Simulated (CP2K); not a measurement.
**CH2S (SMILES C=S) at PM3**

What is the vertical singlet–triplet gap of CH2S at PM3? 

Program for the calculation: CP2K 2026.2.

6 further runs of the same task are left out: 3 that didn't finish, 3 set aside as unsound or not needed.

**Measured values to compare with.**

From NIST CCCBDB, for the gas: dipole moment 1.65 D.

The results are compared with them further down.

## (1) The system as given

CH2S: 4 atoms, total charge 0, spin state singlet. As SMILES, `C=S`. The coordinates come from a PBE0-D4/def2-TZVP relaxation.

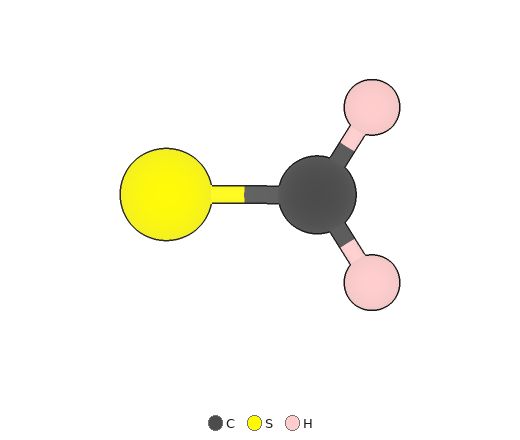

Viewed from a chosen angle; carbon dark grey, sulfur yellow, hydrogen pink.

## (2) A single-point energy at PM3

File run.inp:

```
&FORCE_EVAL
  METHOD QS
  &DFT
    &QS
      METHOD PM3
      EPS_DEFAULT 1.0E-10
      &SE
        &COULOMB
          CUTOFF [angstrom] 50
          RC_RANGE [angstrom] 0
        &END COULOMB
        &EXCHANGE
          CUTOFF [angstrom] 50
          RC_RANGE [angstrom] 0
        &END EXCHANGE
      &END SE
    &END QS
    &POISSON
      PERIODIC NONE
      POISSON_SOLVER ANALYTIC
    &END POISSON
    &SCF
      SCF_GUESS ATOMIC
      EPS_SCF 1.0E-06
      MAX_SCF 150
      ADDED_MOS 4
      &DIAGONALIZATION
        ALGORITHM STANDARD
      &END DIAGONALIZATION
      &MIXING
        METHOD DIRECT_P_MIXING
        ALPHA 0.4
      &END MIXING
    &END SCF
    &PRINT
      &MOMENTS
        PERIODIC F
        REFERENCE COM
        MAX_MOMENT 1
      &END MOMENTS
      &MO ON
        ENERGIES T
        OCCUPATION_NUMBERS T
        NDIGITS 6
        &EACH
          QS_SCF 0
        &END EACH
        ADD_LAST NUMERIC
      &END MO
      &HIRSHFELD OFF
      &END HIRSHFELD
    &END PRINT
  &END DFT
  &SUBSYS
    &CELL
      ABC 10.3 8.7 9.7
      PERIODIC NONE
    &END CELL
    &COORD
      C     -0.096100    -0.033540    -0.040190
      S      1.308390     0.456540     0.547110
      H     -0.972060    -0.177290     0.593080
      H     -0.240220    -0.245710    -1.100000
    &END COORD
    &TOPOLOGY
      &CENTER_COORDINATES
      &END CENTER_COORDINATES
    &END TOPOLOGY
  &END SUBSYS
&END FORCE_EVAL

&GLOBAL
  PROJECT run
  RUN_TYPE ENERGY
  PRINT_LEVEL MEDIUM
&END GLOBAL
```

On the command line:

```bash
$ OMP_NUM_THREADS=1 cp2k.psmp run.inp > run.out
```

Log:

```text
CP2K| version string:                                       CP2K version 2026.2
[...]
 GLOBAL| Method name                                                        CP2K
[...]
 GLOBAL| Run type                                                         ENERGY
[...]
                             - Atoms:                                          4
[...]
                             - Spherical basis functions:                     10
[...]
 Number of electrons:                                                         12
[...]
     1 P_Mix/Diag. 0.40E+00    0.0     0.78584376        -9.8815277077 -9.88E+00
[...]
    14 DIIS/Diag.  0.27E-06    0.0     0.00000071       -12.2718059217 -1.24E-11
  *** SCF run converged in    14 steps ***
  Core-core repulsion energy [eV]:                            317.98990944587473
  Core Hamiltonian energy [eV]:                              -502.80057787833130
  Two-electron integral energy [eV]:                         -298.24430623140205
  Electronic energy [eV]:                                    -651.92273099403235
  Total energy [eV]:                                         -333.93282154815756
  Atomic reference energy [eV]:                               335.63887873984646
  Heat of formation [kcal/mol]:                                39.34261659000545
[...]
 SE_DIPOLE| Moment [Debye]          2.04577394       0.71383371       0.85545611
 SE_DIPOLE| Derivative [a.u.]       0.00000000       0.00000000       0.00000000
 ENERGY| Total FORCE_EVAL ( QS ) energy [hartree]            -12.271805921685971
[...]
```

It took 0.2 s on 1 thread of Arm Neoverse V2, shared host.

## (3) The triplet at the same level

File molecule.inp:

```
&GLOBAL
    PROJECT_NAME molecule
    RUN_TYPE ENERGY
    PRINT_LEVEL MEDIUM
&END GLOBAL
&FORCE_EVAL
    METHOD Quickstep
    &DFT
        MULTIPLICITY 3
        SPIN_POLARIZED T
        &QS
            METHOD PM3
            EPS_DEFAULT 1.0E-10
            &SE
                &COULOMB
                    CUTOFF [angstrom] 50
                    RC_RANGE [angstrom] 0
                &END COULOMB
                &EXCHANGE
                    CUTOFF [angstrom] 50
                    RC_RANGE [angstrom] 0
                &END EXCHANGE
            &END SE
        &END QS
        # isolated system
        &POISSON
            PERIODIC NONE
            POISSON_SOLVER ANALYTIC
        &END POISSON
        # self-consistent field
        &SCF
            SCF_GUESS ATOMIC
            EPS_SCF 1.0E-06
            MAX_SCF 150
            ADDED_MOS 4
            &DIAGONALIZATION
                ALGORITHM STANDARD
            &END DIAGONALIZATION
            &MIXING
                METHOD DIRECT_P_MIXING
                ALPHA 0.4
            &END MIXING
        &END SCF
        &PRINT
            &MOMENTS
                PERIODIC F
                REFERENCE COM
                MAX_MOMENT 1
            &END MOMENTS
            &MO ON
                ENERGIES T
                OCCUPATION_NUMBERS T
                NDIGITS 6
                &EACH
                    QS_SCF 0
                &END EACH
                ADD_LAST NUMERIC
            &END MO
            &HIRSHFELD OFF
            &END HIRSHFELD
        &END PRINT
    &END DFT
    &SUBSYS
        # box in angstrom
        &CELL
            ABC 10.3 8.7 9.7
            PERIODIC NONE
        &END CELL
        &COORD
            C     -0.096100    -0.033540    -0.040190
            S      1.308390     0.456540     0.547110
            H     -0.972060    -0.177290     0.593080
            H     -0.240220    -0.245710    -1.100000
        &END COORD
        &TOPOLOGY
            &CENTER_COORDINATES
            &END CENTER_COORDINATES
        &END TOPOLOGY
    &END SUBSYS
&END FORCE_EVAL
```

On the command line:

```bash
$ OMP_NUM_THREADS=1 cp2k.psmp -i molecule.inp > molecule.out 2>&1
```

Log:

```text
CP2K| version string:                                       CP2K version 2026.2
[...]
 GLOBAL| Method name                                                        CP2K
[...]
 GLOBAL| Run type                                                         ENERGY
[...]
 *** WARNING in qs_environment.F:2210 :: More added MOs requested than     ***
 *** available. The full set of unoccupied MOs will be used. Use           ***
 *** 'ADDED_MOS -1' to always use all available MOs and to get rid of this ***
[...]
                             - Atoms:                                          4
[...]
                             - Spherical basis functions:                     10
[...]
 Number of electrons:                                                          7
[...]
     1 P_Mix/Diag. 0.40E+00    0.0     0.44899849        -9.8815277077 -9.88E+00
[...]
    20 DIIS/Diag.  0.20E-06    0.0     0.00000050       -12.2588805034 -6.95E-12
  *** SCF run converged in    20 steps ***
  Core-core repulsion energy [eV]:                            317.98990944587473
  Core Hamiltonian energy [eV]:                              -502.68261859824105
  Two-electron integral energy [eV]:                         -297.77678775318071
  Electronic energy [eV]:                                    -651.57101247483138
  Total energy [eV]:                                         -333.58110302895670
  Atomic reference energy [eV]:                               335.63887873984646
  Heat of formation [kcal/mol]:                                47.45343896802147
[...]
 SE_DIPOLE| Moment [Debye]          0.45347279       0.15819603       0.18961371
 SE_DIPOLE| Derivative [a.u.]       0.00000000       0.00000000       0.00000000
 ENERGY| Total FORCE_EVAL ( QS ) energy [hartree]            -12.258880503373732
[...]
```

Run time: 0.22 s. Hardware: 1 thread of Arm Neoverse V2, shared host.

## (4) Results

At PM3:

```
                                        quantity          value
                           singlet: total energy   -12.27181 Eh
                          singlet: dipole moment         2.33 D
                            singlet: HOMO energy       -9.12 eV
                            singlet: LUMO energy       -1.62 eV
                          singlet: HOMO–LUMO gap        7.49 eV
                      singlet: heat of formation  39.3 kcal/mol
                           triplet: total energy   -12.25888 Eh
                          triplet: dipole moment         0.52 D
     triplet: HOMO energy (highest over α and β)       -8.79 eV
      triplet: LUMO energy (lowest over α and β)       -2.01 eV
                      triplet: heat of formation  47.5 kcal/mol
vertical energy of the triplet above the singlet       0.352 eV
```

In words: At this shape the triplet lies 0.35 eV (8.1 kcal/mol) above the singlet. The measured dipole moment is 1.65 D (NIST CCCBDB); the computed value is 0.68 D (41 %) too high.
